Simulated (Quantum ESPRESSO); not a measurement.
# CdS (Hawleyite): converging a phonon run, part 4 of 4

Wanted: convergence of the phonon frequencies of CdS (Hawleyite).

Quantum ESPRESSO 7.5; DFT LDA, scalar-relativistic, plane waves, PseudoDojo norm-conserving pseudopotentials.

So far. Step 16 (Linear response at Γ, k mesh 12×12×12): The highest optical mode without the LO-TO term lies at 243.9 cm⁻¹, +0.0 from the run before. The relaxed cell has a = 5.760 Å (conventional setting).

## Step 19: Ground state, k mesh 16×16×16

Input file scf.in:

```
&control
   calculation = 'scf'
   prefix = 'x'
   outdir = './tmp'
   pseudo_dir = './pseudo'
   tprnfor = .true.
   tstress = .true.
/
&system
   ibrav = 2
   celldm(1) = 10.88415168
   nat = 2
   ntyp = 2
   ecutwfc = 112.0
   occupations = 'fixed'
   nbnd = 15
/
&electrons
   conv_thr = 1.0d-12
   mixing_beta = 0.7
   electron_maxstep = 100
/
ATOMIC_SPECIES
 Cd    112.4140  Cd.upf
 S      32.0600  S.upf
ATOMIC_POSITIONS crystal
 Cd     0.000000000   0.000000000   0.000000000
 S      0.250000000   0.250000000   0.250000000
K_POINTS automatic
 16 16 16 0 0 0
```

Command:

```sh
$ OMP_NUM_THREADS=1 mpirun -n 8 pw.x -nk 8 -in scf.in > scf.out
```

The program printed:

```text
[banners, grids, parts of the stress and lines that vanish by symmetry left out]
[banner, memory and clock lines left out]
Program PWSCF v.7.5

[...]
kinetic-energy cutoff     =     112.0000  Ry
     charge density cutoff     =     448.0000  Ry
     scf convergence threshold =      1.0E-12
[...]
Exchange-correlation= SLA  PW   NOGX NOGC
                           (   1   4   0   0   0   0   0)
[...]
24 Sym. Ops. (no inversion) found
[...]
number of k points=   145
[...]
End of self-consistent calculation
[...]
highest occupied, lowest unoccupied level (ev):     7.2572    8.1996
!    total energy              =    -372.77777352 Ry
[...]
convergence has been achieved in  11 iterations
[...]
atom    1 type  1   force =    -0.00000000    0.00000000   -0.00000000
     atom    2 type  2   force =     0.00000000   -0.00000000    0.00000000
     Total force =     0.000000     Total SCF correction =     0.000000
[...]
total   stress  (Ry/bohr**3)                   (kbar)     P=        0.02
[...]
XML data file, charge density, pseudopotentials, collected wavefunctions
```

Run time: 42 s. Hardware: 8 MPI ranks of Arm Neoverse V2, shared host.

## Step 20: Zone-centre response, k mesh 16×16×16

It starts from a fresh copy of the ground state of step 19.

Input file ph.in:

```
phonons
&inputph
   prefix = 'x'
   outdir = './tmp'
   fildyn = 's.dyn'
   tr2_ph = 1.0d-18
   epsil = .true.
/
0.000000000000 0.000000000000 0.000000000000
```

Command:

```sh
$ OMP_NUM_THREADS=1 mpirun -n 8 ph.x -nk 8 -in ph.in > ph.out
```

The program printed:

```text
[banners, grids, parts of the stress and lines that vanish by symmetry left out]
[banner, memory and clock lines left out]
Program PHONON v.7.5

[...]
Exchange-correlation= PW
                           (   1   4   0   0   0   0   0)
[...]
kinetic-energy cut-off    =     112.0000  Ry
     charge density cut-off    =     448.0000  Ry
     convergence threshold     =      1.0E-18
[...]
Exchange-correlation= PW
                           (   1   4   0   0   0   0   0)
[...]
q = (   0.0000000   0.0000000   0.0000000 )
     25 Sym.Ops. (with q -> -q+G )
     G cutoff = 1344.3348  (  51493 G-vectors)     FFT grid: ( 54, 54, 54)
     number of k points=   145
[...]
Mode symmetry, T_d (-43m)  point group:
[...]
Dielectric constant
[...]
End of electric fields calculation
          Dielectric constant in cartesian axis
          (       6.681840065      -0.000000000       0.000000000 )
          (       0.000000000       6.681840065      -0.000000000 )
          (       0.000000000      -0.000000000       6.681840065 )
          Effective charges (d Force / dE) in cartesian axis without acoustic sum rule applied (asr)
           atom    1  Cd    Mean Z*:        2.13678
      Ex  (        2.13678       -0.00000       -0.00000 )
      Ey  (       -0.00000        2.13678       -0.00000 )
      Ez  (       -0.00000       -0.00000        2.13678 )
           atom    2  S     Mean Z*:       -2.13760
      Ex  (       -2.13760        0.00000        0.00000 )
      Ey  (        0.00000       -2.13760       -0.00000 )
      Ez  (        0.00000       -0.00000       -2.13760 )
          Effective charges Sum: Mean:       -0.00082
[...]
Effective charges (d Force / dE) in cartesian axis with asr applied:
           atom    1  Cd    Mean Z*:        2.13719
[...]
atom    2  S     Mean Z*:       -2.13719
[...]
Representation #   1 modes #   1   2   3
[...]
[... iterations left out ...]
      iter #   7   av.it.:  18.8
      thresh= 1.850E-09 alpha_mix =  0.700 |ddv_scf|^2 =  7.605E-18
```

It took 13 min on 8 MPI ranks.

The run was cut off at its time limit.

## Step 21: The series together: k divisions

No sum rule. Series, by row:

```csv
k divisions (longest),mode 1 (cm⁻¹),mode 2 (cm⁻¹),mode 3 (cm⁻¹),mode 4 (cm⁻¹),mode 5 (cm⁻¹),mode 6 (cm⁻¹),mean ε∞,pressure (GPa),CPU time (s)
4,0.83,0.83,0.83,243.7,243.7,243.7,17.22,0.19,585.4
6,-0.47,-0.47,-0.47,243.8,243.8,243.8,9.273,0.01,1122
8,0.84,0.84,0.84,243.9,243.9,243.9,7.557,0,2185
10,0.96,0.96,0.96,243.9,243.9,243.9,7.019,0,3232
12,0.79,0.79,0.79,243.9,243.9,243.9,6.813,0,4901
```

Shifts of the modes along the series. Frequency less that of the tightest run, optical mode 1 against k divisions:

```csv
k divisions,"frequency less that of the tightest run, optical mode 1 (cm⁻¹)"
4.00,-0.24
6.00,-0.1
8.00,-0.04
10.00,-0.01
12.00,0
```

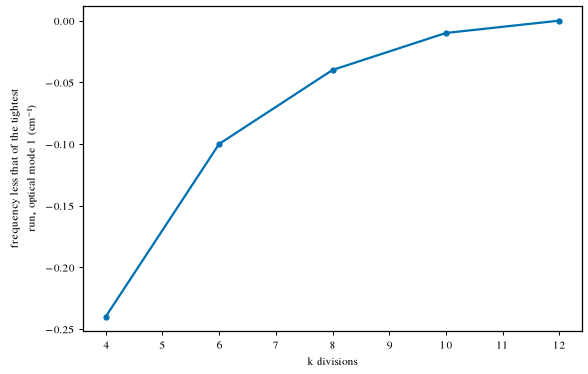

Frequency less that of the tightest run, optical mode 1, plotted against k divisions.

The optical modes lie up to 0.2 cm⁻¹ from the reference run of the series, and 0.01 cm⁻¹ in the run next to it. These are the frequencies of ph.x before the sum rule.

## Step 22: Results

```json
{
  "space group after relaxation": "F-43m",
  "volume per atom": "23.9 Å³",
  "gap on the k-mesh": "0.942 eV",
  "highest optical zone-centre mode (no LO-TO term)": "243.9 cm⁻¹",
  "highest mode moved by the LO-TO term (probably not converged in the k mesh)": "292.1 cm⁻¹",
  "mean high-frequency dielectric constant (probably not converged in the k mesh)": "7.56",
  "largest Born charge in size (third of the trace) (probably not converged in the k mesh)": "2.19 e",
  "mean static dielectric constant (probably not converged in the k mesh)": "10.8",
  "imaginary optical modes at the zone centre (no q mesh in this session)": "none",
  "shift between the two tightest values of k divisions": "0.0100 cm⁻¹"
}
```

The step to the tightest k divisions moves no mode (acoustic ones at Γ apart) by more than 0.05 cm⁻¹, and from k divisions 4 on these modes hold within 1 cm⁻¹ of the tightest run. Over the series in k divisions the highest listed mode runs from 243.7 to 243.9 cm⁻¹ and the CPU time spans a factor of 8.4. At the LDA level the optical modes of CdS (Hawleyite) at the zone centre (no LO-TO term) lie at 244 cm⁻¹. Along the directions run, the highest mode that the macroscopic field moves lies at 292 cm⁻¹. Lattice motion raises the mean dielectric constant from 7.557 to 10.84. ε∞, the Born charges and what follows from them are probably not converged in the k mesh. The Lyddane-Sachs-Teller relation holds: (ωLO/ωTO)² is 1.43 and ε₀/ε∞ is 1.43. These are harmonic frequencies at zero temperature: anharmonic shifts and linewidths and thermal expansion are left out.

[Host names and launcher messages were left out of these logs when they were recorded.]

[Logs are printed without paths, hosts, clocks, repeated set-up lines and the standing remarks that a program may print on its own settings, such as how far it seeks lower states.]

[Hosts, paths, dates, database ids (printed as entryN), source tags and the programs' standing remarks are cut or masked in the printed files.]
